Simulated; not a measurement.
# Infrared lines of CsH

CsH (space group Fm3̄m, No. 225); a = 6.095 Å. Zone-centre modes computed with LDA by linear response on a 2 × 2 × 2 mesh of wavevectors (a plane-wave cutoff of 844 eV and 6 × 6 × 6 k-points). Each line is drawn with a width of 6 cm⁻¹, chosen for the plot; the lines are those of transverse modes, and the longitudinal ones of polar modes lie higher.

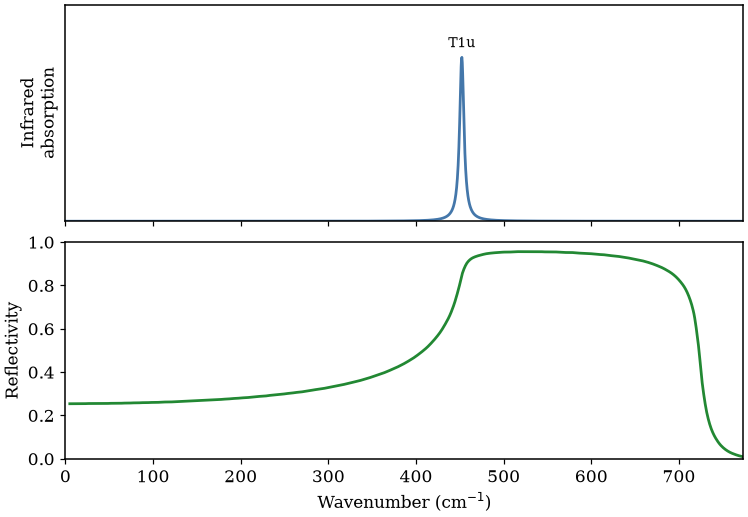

With two atoms in the primitive cell there are 3 optical modes. The two transverse ones lie at 452.2 cm⁻¹; the longitudinal one is lifted by its electric field. The vibrations raise the dielectric constant from 3.59 (electrons alone) to 9.20. By the Lyddane–Sachs–Teller relation the longitudinal partner of the single infrared mode then lies at 724 cm⁻¹. More than 80 % of the light is reflected from about 450 to 705 cm⁻¹: the reststrahlen band. The reflectivity treats each mode as an oscillator whose damping is assumed to be 2 % of its frequency.

Measured cost: 66 s on 2 threads of Arm Neoverse N1, shared host (DFPT phonons, LDA, CsH, 2 atoms, k-mesh 6×6×6, cutoff 843.6 eV, q-mesh 2×2×2).
